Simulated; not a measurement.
# V_N in Si3N4 (P6_3/m), charge 0

One charge state (0) of a vacancy in Si3N4 (P6_3/m), run in a cell of 126 host atoms with 1 N taken out.

Method: plane-wave PAW DFT, PBEsol; relaxation of all atoms of a supercell; PAW set soft_1.

## (1) Starting point

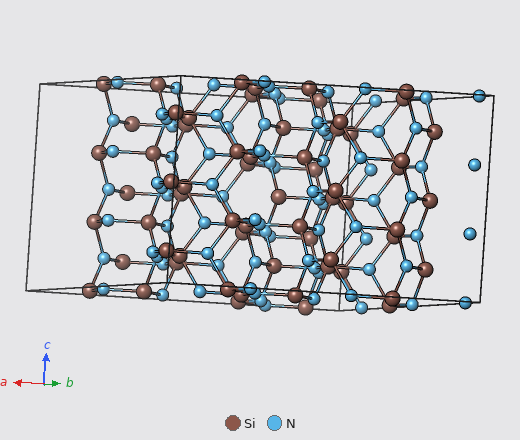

Start, viewed from a free direction; silicon brown, nitrogen blue. Bonds to atoms that aren't drawn are left out. Some periodic images of atoms are drawn too.

The cell holds 125 atoms: 54 Si and 71 N. Cell: a = 13.206 Å, b = 13.206 Å, c = 8.731 Å, α = 90.0°, β = 90.0°, γ = 120.0°. It derives from Si3N4 (space group P6_3/m). Nearest the centre at fractional (0.576, 0.453, 0.583): Si100 at 1.74 Å, Si59 at 1.74 Å, Si56 at 1.74 Å, N62 at 2.78 Å, N122 at 2.82 Å, N81 at 2.82 Å, N115 at 2.82 Å, N74 at 2.82 Å.

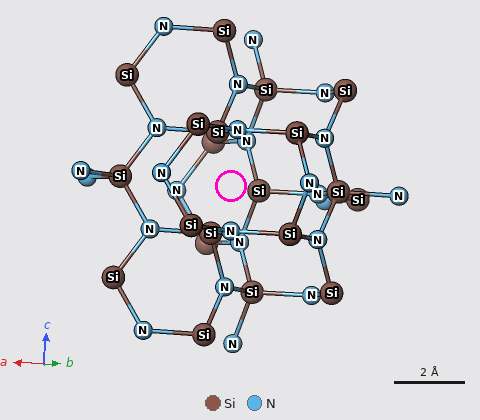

The atoms within 5 Å of the centre. A ring marks the centre wherever it is empty.

Known beforehand: the electronic dielectric constant, (4.29, 4.29, 4.37), and the static one, (8.29, 8.29, 8.25), from a response run on this crystal (DFPT, PBEsol) at that run's own cell.

The cell's shortest repeat is 8.7 Å.

The run is spin-polarised, with the moment locked to 1 μB.

## (2) Relaxation, PBEsol

Each atom starts 0.04 Å or so off its site in a random direction: a symmetric start keeps its symmetry, and would miss off-centre moves and Jahn–Teller distortions. Forces are taken at one point at (¼, ¼, ¼). The electron count is odd, so at least one spin is unpaired; this run locks the moment at 1 μB.

q0_M1.relax/input.yaml reads:

```yaml
crystal:
  lattice:
    - [11.43668588, 6.60297367, 0.0]
    - [-11.43668588, 6.60297367, 0.0]
    - [0.0, 0.0, 2.91025578]
  atoms:
    - { symbol: Si, position: [0.0195, 0.806555, 0.75] }
    - { symbol: Si, position: [0.352834, 0.473222, 0.75] }
    - { symbol: Si, position: [0.686167, 0.139889, 0.75] }
    - { symbol: Si, position: [0.212945, 0.0195, 0.25] }
    - { symbol: Si, position: [0.546278, 0.686167, 0.25] }
    - { symbol: Si, position: [0.879612, 0.352834, 0.25] }
    - { symbol: Si, position: [0.139889, 0.453722, 0.25] }
    - { symbol: Si, position: [0.473222, 0.120388, 0.25] }
    - { symbol: Si, position: [0.806555, 0.787055, 0.25] }
    - { symbol: Si, position: [0.193445, 0.212945, 0.75] }
    - { symbol: Si, position: [0.526778, 0.879612, 0.75] }
    - { symbol: Si, position: [0.860111, 0.546278, 0.75] }
    - { symbol: Si, position: [0.120388, 0.647166, 0.75] }
    - { symbol: Si, position: [0.453722, 0.313833, 0.75] }
    - { symbol: Si, position: [0.787055, 0.9805, 0.75] }
    - { symbol: Si, position: [0.313833, 0.860111, 0.25] }
    - { symbol: Si, position: [0.647166, 0.526778, 0.25] }
    - { symbol: Si, position: [0.9805, 0.193445, 0.25] }
    - { symbol: "N", position: [0.0, 0.666667, 0.75] }
    - { symbol: "N", position: [0.333333, 0.333333, 0.75] }
    - { symbol: "N", position: [0.666667, 0.0, 0.75] }
    - { symbol: "N", position: [0.0, 0.333333, 0.25] }
    - { symbol: "N", position: [0.333333, 0.0, 0.25] }
    - { symbol: "N", position: [0.666667, 0.666667, 0.25] }
    - { symbol: "N", position: [0.213458, 0.456533, 0.75] }
    - { symbol: "N", position: [0.546792, 0.123199, 0.75] }
    - { symbol: "N", position: [0.880125, 0.789866, 0.75] }
    - { symbol: "N", position: [0.090259, 0.880125, 0.25] }
    - { symbol: "N", position: [0.423592, 0.546792, 0.25] }
    - { symbol: "N", position: [0.756926, 0.213458, 0.25] }
    - { symbol: "N", position: [0.123199, 0.576408, 0.25] }
    - { symbol: "N", position: [0.456533, 0.243074, 0.25] }
    - { symbol: "N", position: [0.789866, 0.909741, 0.25] }
    - { symbol: "N", position: [0.210134, 0.090259, 0.75] }
    - { symbol: "N", position: [0.543467, 0.756926, 0.75] }
    - { symbol: "N", position: [0.876801, 0.423592, 0.75] }
    - { symbol: "N", position: [0.119875, 0.210134, 0.25] }
    - { symbol: "N", position: [0.453208, 0.876801, 0.25] }
    - { symbol: "N", position: [0.786542, 0.543467, 0.25] }
    - { symbol: "N", position: [0.243074, 0.786542, 0.75] }
    - { symbol: "N", position: [0.576408, 0.453208, 0.75] }
    - { symbol: "N", position: [0.909741, 0.119875, 0.75] }
  supercell: [1, 1, 3]
  defects: [{ vacancy: 82 }]
basis:
  ecutwfc: 420
  xc_grid: 2
hamiltonian:
  xc: pbesol
  pseudopotentials: { kind: paw, paw: { folder: soft_1 }, xc_functional: pbe }
kpoints:
  mp_grid: { grid: [1, 1, 1], shift: [0.25, 0.25, 0.25] }
magnetization:
  spin_polarized: true
  initial_magnetization: 1
  spin_locking: { lock_magnetization: hard }
scf:
  occupations: { method: fixed }
  max_iter: 80
output:
  forces: true
  charged_corrections:
    epsilon: [4.29, 4.29, 4.37]
    static_epsilon: [8.29, 8.29, 8.25]
    defect_position: [0.576408, 0.453209, 0.583333]
relax:
  f_tol: 0.015
  max_steps: 60
  random_displacement: { amplitude: 0.04, seed: 84 }
checkpoint:
  write: "../q0_M1.relax.run"
  compress: false
  write_wavefunctions: true
  write_every: 100000
```

The run is started by

```bash
> dft run input.yaml --threads 8 --pin off --max-ram 18841MiB --backend cpu --events-out ev --progress --plain --runs-dir out
```

Numbers of over 12 decimals in the logs are rounded to 6 here.

Output:

```text
[... repeated set-up lines and file paths are left out, and long positions are rounded to six places ...]
Engine: dft, aarch64-unknown-linux-gnu
Pseudopotentials: kind: paw
Pseudopotential: Si, paw, valence charge 4, recommended cutoff 420 eV (normal), soft_1/Si.paw
Pseudopotential: N, paw, valence charge 5, recommended cutoff 420 eV (normal), soft_1/N.paw
Functional definition: PBEsol
  exchange = pbesol_x
  correlation = pbesol_c
Crystal: 125 atoms, lattice volume = 1318.628 Å³
Basis set: ecut = 420 eV, 25805 PW (Γ), exchange–correlation on 180×180×120 points (8 copies of the dense FFT grid, shifted against one another)
Bands: 411, of which v1, the nominal top of the filled ones, is band 286 counted from 1 (285 counted from 0)
Symmetry: 1 space group operations
k-points: 1
Non-local potential: Si, projectors of the file, l = 0: 2, l = 1: 2, l = 2: 1
Non-local potential: N, projectors of the file, l = 0: 2, l = 1: 2, l = 2: 1
PAW form: soft (Blöchl's): semilocal exchange-correlation on the pseudo side does not see the compensation charge
PAW frozen core: Si, regenerated for the run's functional, and the local potential with it (the file was generated under x = pbe(κ = 0.804, μ = 0.219515), c = pbe(β = 0.066725))
PAW frozen core: N, regenerated for the run's functional, and the local potential with it (the file was generated under x = pbe(κ = 0.804, μ = 0.219515), c = pbe(β = 0.066725))
PAW one-centre angular grid: Si, 110 points (default); XC on 64 Gauss nodes
PAW one-centre angular grid: N, 110 points (default); XC on 64 Gauss nodes
Initial density: superposition of atomic densities (chi_scale 0.1, normalization cell, long waves kept (reshape's long-wave potential 0.17 eV rms))
Starting moments: Σ|m| = 1 μB on 125 of 125 sites
Initial wavefunctions: pseudopotential atomic-orbital guess
Functional: x = pbesol(κ = 0.804, μ = 0.123457), c = pbesol(β = 0.046)
SCF iter   1: F=—  HF=-60670.867169 eV  |F-HF|=—  |Δ(HF+E_count)|=         —  Δρ=7.35e-2 (↑7.31e-2 ↓7.35e-2)  dr2=2.98e2  dr2_m=9.38e-2  M=1.000 μB ∫|m|=1.023 μB  β_m=0.30  ethr=3.10e-3  ⟨swp⟩=6.0  Hψ=3266  notcnv=0  defer=242
preconditioner: auto → Resta (q_TF=auto, 2.373 Å⁻¹)  ε∞=3.6  [insulator: Δε(μ)=0.102 eV  Ē_g=15.294 eV  n_scr=282 (ndim 8)  ℏωp=24.4 eV  f_vac=0.009  ε∞_Penn≈3.6]
spin=Collinear: Resta preconditioning applied to the charge; magnetization (m = ρ↑ − ρ↓) channel mixes plain (no charge-response kernel on spin).
SCF iter   2: F=—  HF=-60598.698370 eV  |F-HF|=—  |Δ(HF+E_count)|=    7.22e1  Δρ=3.75e-2 (↑3.72e-2 ↓3.75e-2)  dr2=7.50e1  dr2_m=4.72e-2  M=1.000 μB ∫|m|=1.021 μB  β_m=0.44  ethr=3.10e-3  ⟨swp⟩=3.0  Hψ=1414  notcnv=0  defer=247
SCF iter   3: F=—  HF=-60577.609489 eV  |F-HF|=—  |Δ(HF+E_count)|=    2.11e1  Δρ=1.39e-2 (↑1.39e-2 ↓1.39e-2)  dr2=5.25e0  dr2_m=7.83e-3  M=1.000 μB ∫|m|=1.068 μB  β_m=0.70  ethr=3.10e-3  ⟨swp⟩=3.0  Hψ=1283  notcnv=0  defer=246
SCF iter   4: F=—  HF=-60576.774755 eV  |F-HF|=—  |Δ(HF+E_count)|=   8.35e-1  Δρ=4.21e-3 (↑4.21e-3 ↓1.54e-3)  dr2=6.11e-1  dr2_m=4.05e-2  M=1.000 μB ∫|m|=1.148 μB  β_m=0.59  ethr=9.19e-4  ⟨swp⟩=3.0  Hψ=1006  notcnv=0  defer=247
SCF iter   5: F=—  HF=-60576.741435 eV  |F-HF|=—  |Δ(HF+E_count)|=   3.33e-2  Δρ=1.07e-3 (↑1.07e-3 ↓8.82e-4)  dr2=6.21e-2  dr2_m=1.20e-3  M=1.000 μB ∫|m|=1.065 μB  β_m=0.71  ethr=1.07e-4  ⟨swp⟩=4.0  Hψ=877  notcnv=0  defer=247
SCF iter   6: F=—  HF=-60576.763259 eV  |F-HF|=—  |Δ(HF+E_count)|=   2.18e-2  Δρ=5.51e-4 (↑5.51e-4 ↓4.40e-4)  dr2=1.49e-2  dr2_m=4.32e-4  M=1.000 μB ∫|m|=1.060 μB  β_m=0.86  ethr=1.09e-5  ⟨swp⟩=3.0  Hψ=949  notcnv=0  defer=247
SCF iter   7: F=—  HF=-60576.774455 eV  |F-HF|=—  |Δ(HF+E_count)|=   1.12e-2  Δρ=2.63e-4 (↑2.63e-4 ↓2.45e-4)  dr2=3.84e-3  dr2_m=2.34e-5  M=1.000 μB ∫|m|=1.064 μB  β_m=0.77  ethr=2.61e-6  ⟨swp⟩=3.0  Hψ=1135  notcnv=0  defer=247
[...]
relax step   8: F+E_penalty+E_count = -60580.45499413 eV  Δ(F+E_penalty+E_count) = -4.258e-3 eV  max|allowed force component| = 7.568e-2 eV/Å  Δτ_max = 0.0247 Å  (8 SCF iters, accepted)
relax step  10: F+E_penalty+E_count = -60580.45590393 eV  Δ(F+E_penalty+E_count) = -1.626e-4 eV  max|allowed force component| = 1.170e-2 eV/Å  Δτ_max = 0.0047 Å  (6 SCF iters, accepted)
NSCF: frozen V_eff on 1 k-points
[...]
SCF converged after 6 iterations
Stability checked in part: among states of this total moment the steps that led to this state did not find it unstable. No probe was made; neither looks for a lower state of another moment (fixed_total_moment; see scf.lower_state_search)
Magnetization: 1.0000 μB (286.0000 up, 285.0000 down)
Absolute magnetization: 1.0720 μB (∫|ρ↑−ρ↓|, with the PAW one-centre terms)
Spin contamination: 0.0029 ħ² per cell (⟨S²⟩ above its minimum at these occupations)
Per-site moments (μB) at R_I (Å): [(-3.6641057367869e-6, 0.716445), (4.31016493599259e-5, 0.714233), (8.48361234218433e-5, 0.715056), [... 122 left out ...]
Free energy (F): -60580.455904 eV
Harris-Foulkes:  -60580.455904 eV  (|F-HF|=1.67e-9)
Internal energy: -60580.455904 eV  (E = F + TS)
E sigma→0 (E₀):  -60580.455904 eV
Fermi energy:    9.562226 (↑ 9.562226, ↓ 7.830004) eV
--- Per-component energies (eV) ---
  E_band       = 459.974454
  E_kinetic    = 11805.749752
  E_local      = -18205.463205  (includes V_loc(G=0)·N_el)
  E_nonlocal   = 3635.485829
  E_hartree    = 6424.988683
  E_xc         = -7310.113222
  E_vxc        = -8050.317904  (∫ρ·V_xc dr)
  E_paw        = -35669.685456  (= ΣΔE_a)
  E_vpaw       = -1575.520475  (= ΣTr[D̂ρ^β])
  E_aug_tail   = 0.063566  (compensation charges beyond the density's cutoff)
  E_ewald      = -21265.181144
  E_core_change = 3.699294  (= ΣΔE_core)
  E_smearing   = -0.000000  (= −TS)
  E_closure    = -0.000000  (closes the sum)
  Σ components = -60580.455904   (vs F -60580.455904, Δ=0.00e0)
--- Forces (eV/Å), atoms counted from 1 ---
  atom   1  Si     0.00024667     0.00153227     0.00103663
  atom   2  Si    -0.00001509     0.00122118     0.00048182
  [... 53 atoms left out ...]
  atom  56  Si    -0.00058552     0.00000370     0.00947071
  [... 2 atoms left out ...]
  atom  59  Si     0.00039997    -0.00957248     0.00345566
  [... 2 atoms left out ...]
  atom  62  N      0.00489591    -0.00370329     0.00105834
  [... 3 atoms left out ...]
  atom  66  N     -0.00335968     0.00729009    -0.00416279
  [... 7 atoms left out ...]
  atom  74  N     -0.00518772     0.00322700     0.00164752
  [... 6 atoms left out ...]
  atom  81  N      0.01169771     0.00892778     0.00380398
  [... 18 atoms left out ...]
  atom 100  Si     0.00067642     0.00518290     0.00172600
  [... 6 atoms left out ...]
  atom 107  N      0.00765319    -0.00169610     0.00127926
  [... 7 atoms left out ...]
  atom 115  N      0.00003772    -0.00454547    -0.00523916
  [... 6 atoms left out ...]
  atom 122  N     -0.00615481    -0.00241914    -0.00542553
  [... 3 atoms left out ...]
  max |Σ_I F_I| component: 4.54e-5 eV/Å
--- Band table (eV) ---
  k-point 0 ↑: bands = ["-9.8645", "-9.7142", "-9.6597", "-9.2320", [... 403 left out ...] "17.0586", "17.0915", "17.1133", "17.1215"]
  k-point 0 ↓: bands = ["-9.8607", "-9.7130", "-9.6511", "-9.2281", [... 403 left out ...] "17.0675", "17.1020", "17.1254", "17.1311"]
--- Relaxed structure (10 steps of the walk, 8 accepted, 0 SCFs on fresh bases) ---
  F+E_penalty+E_count = -60580.45590393 eV   max|allowed force component| = 1.170e-2 eV/Å
  atoms:
    - { symbol: Si, position: [0.017744, 0.805336, 0.252312] }
    - { symbol: Si, position: [0.352754, 0.472564, 0.249311] }
    [... 53 atoms left out ...]
    - { symbol: Si, position: [0.463581, 0.324695, 0.564468] }
    [... 2 atoms left out ...]
    - { symbol: Si, position: [0.632381, 0.511806, 0.427447] }
    [... 2 atoms left out ...]
    - { symbol: N, position: [0.338209, 0.337126, 0.580359] }
[...]
- { symbol: N, position: [0.661097, 0.658272, 0.424846] }
[...]
- { symbol: N, position: [0.454769, 0.239433, 0.406900] }
[...]
- { symbol: N, position: [0.777609, 0.534736, 0.423528] }
    [... 18 atoms left out ...]
    - { symbol: Si, position: [0.650301, 0.531474, 0.752149] }
    [... 6 atoms left out ...]
    - { symbol: N, position: [0.668136, 0.670888, 0.756942] }
    [... 7 atoms left out ...]
    - { symbol: N, position: [0.468869, 0.255195, 0.736344] }
    [... 6 atoms left out ...]
    - { symbol: N, position: [0.788021, 0.543582, 0.753837] }
    [... 3 atoms left out ...]
```

Wall time 5.3 min (8 threads of Arm Neoverse V1, shared host); peak memory 5.5 GiB.

The steps of the relaxation:

| step | energy less that of the first step (eV) | largest force component (eV/Å) |
| --- | --- | --- |
| 1 | 0.0000 | 2.7687 |
| 2 | -2.4822 | 1.2961 |
| 3 | -3.5094 | 1.0051 |
| 4 | -3.4739 | 1.1889 |
| 5 | -3.6498 | 0.2590 |
| 6 | -3.6754 | 0.0898 |
| 7 | -3.6187 | 0.6988 |
| 8 | -3.6797 | 0.0757 |
| 9 | -3.6804 | 0.0315 |
| 10 | -3.6806 | 0.0117 |

Relaxation steps 4, 7 were tried and not accepted.

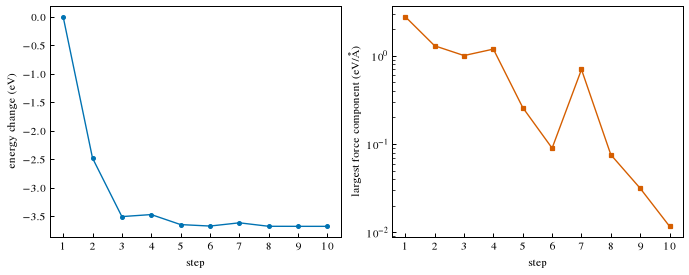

Energy and largest force along the relaxation.

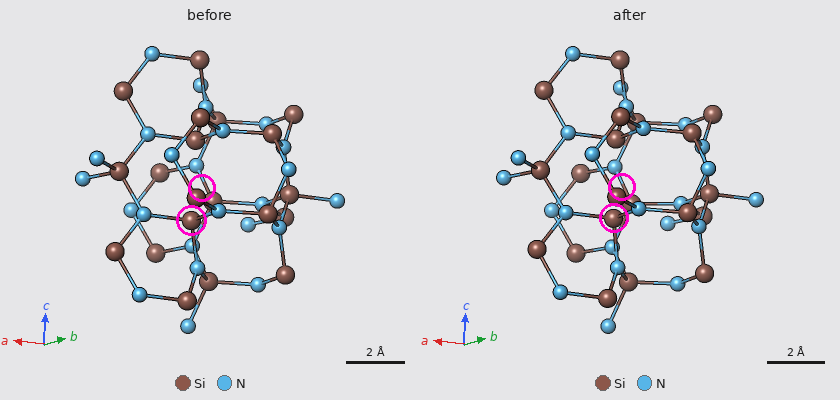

Before and after: the atoms that start within 5 Å of the centre. Si59, which moves most, is ringed if it is among them. A ring with no atom in it marks the empty centre.

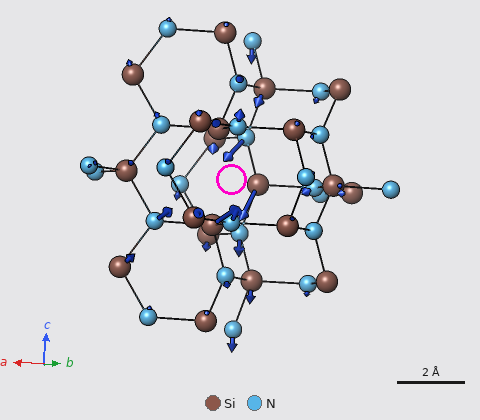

Displacements in the relaxation from the typed sites near the centre, exaggerated; the longest in the cell stands for 0.22 Å. A ring marks the centre wherever it is empty.

The atoms that moved most (Å, from the sites as typed, ahead of the random displacement):

| atom | dx | dy | dz | length |
| --- | --- | --- | --- | --- |
| Si59 | 0.001 | -0.197 | 0.094 | 0.218 |
| Si56 | -0.013 | 0.137 | -0.165 | 0.214 |
| N115 | 0.001 | 0.161 | -0.119 | 0.201 |
| N81 | -0.004 | -0.117 | 0.060 | 0.131 |
| N66 | 0.031 | -0.092 | 0.071 | 0.121 |
| N74 | 0.020 | -0.036 | -0.085 | 0.095 |
| Si97 | -0.002 | 0.050 | -0.071 | 0.087 |
| Si91 | -0.029 | 0.051 | -0.057 | 0.082 |

The largest force component ends at 0.0117 eV/Å, within the tolerance of 0.015 eV/Å. The energy fell by 3.68 eV, counted from the randomly displaced start.

The atoms nearest to the centre after the run:

| atom | distance (Å) |
| --- | --- |
| Si59 | 1.557 |
| Si56 | 1.612 |
| Si100 | 1.784 |
| N115 | 2.632 |
| N81 | 2.703 |
| N62 | 2.725 |
| N66 | 2.733 |
| N122 | 2.849 |
| N74 | 2.896 |

## (3) A series in pseudopotential files

q0_M1.fdefault/input.yaml reads:

```yaml
crystal:
  checkpoint: "../q0_M1.relax.run"
  host: checkpoint
basis:
  ecutwfc: 420
  xc_grid: 2
hamiltonian:
  xc: pbesol
  pseudopotentials: { kind: paw, paw: { folder: soft_1 }, xc_functional: pbe }
kpoints:
  mp_grid: { grid: [1, 1, 1], shift: [0.25, 0.25, 0.25] }
magnetization:
  spin_polarized: true
  initial_magnetization: 1
  spin_locking: { lock_magnetization: hard }
scf:
  occupations: { method: fixed }
  max_iter: 80
output:
  forces: true
  charged_corrections:
    epsilon: [4.29, 4.29, 4.37]
    static_epsilon: [8.29, 8.29, 8.25]
    defect_position: [0.576408, 0.453209, 0.583333]
  eigenvalues: true
checkpoint:
  write: "../q0_M1.fdefault.run"
  compress: false
  write_wavefunctions: false
  write_every: 100000
```

Single points on the same structure, on Arm Neoverse V1, shared host:

| setting | threads | largest force (eV/Å) | SCF cycles | time | peak memory (GiB) |
| --- | --- | --- | --- | --- | --- |
| kind paw ecutwfc 420 | 8 | 0.012 | 11 | 58 s | 5.1 |
| kind paw source dft ecutwfc 950 | 8 | 0.019 | 12 | 6.6 min | 15 |
| kind nc ecutwfc 1200 | 8 | 0.025 | 11 | 4.8 min | 12 |

## (4) Outcome

- charge: 0
- total moment: 1.00 μB, locked in the input
- energy gained in the first finished relaxation of this state as set up: 3.68 eV, from the randomly displaced start
- largest displacement from the ideal sites: 0.22 Å
- atoms nearest to the centre: Si 1.56, Si 1.61, Si 1.78, N 2.63, N 2.70, N 2.72, N 2.73 Å

What this shows: At charge 0 the cell relaxes by 3.68 eV from its start (a figure that depends in part on that start) in its first finished relaxation; after the last one (PBEsol) atoms stand up to 0.22 Å from the ideal sites. The energy fell by 3.681 eV from the randomly displaced start; against the sites as typed, Si59 ends farthest off, by 0.22 Å. The character of the states at the filling edge was not obtained, because no run with that analysis finished for this charge. Limits: one k-point off the zone centre stands for the whole zone; the images are only 8.7 Å apart; PBEsol makes the gap too small and tends to spread out bound carriers.

[Logs are printed without paths, hosts, clocks, repeated set-up lines and the standing remarks that a program may print on its own settings, such as how far it seeks lower states.]

[Hosts, paths, dates, database ids (printed as entryN), source tags and the programs' standing remarks are cut or masked in the printed files.]

[A defect's name tells the site on which it was built; relaxed atoms can leave that site.]

[For some hosts the program warned that the k-mesh of the response run may be too coarse for force constants and the static dielectric constant; such warnings are not shown here.]
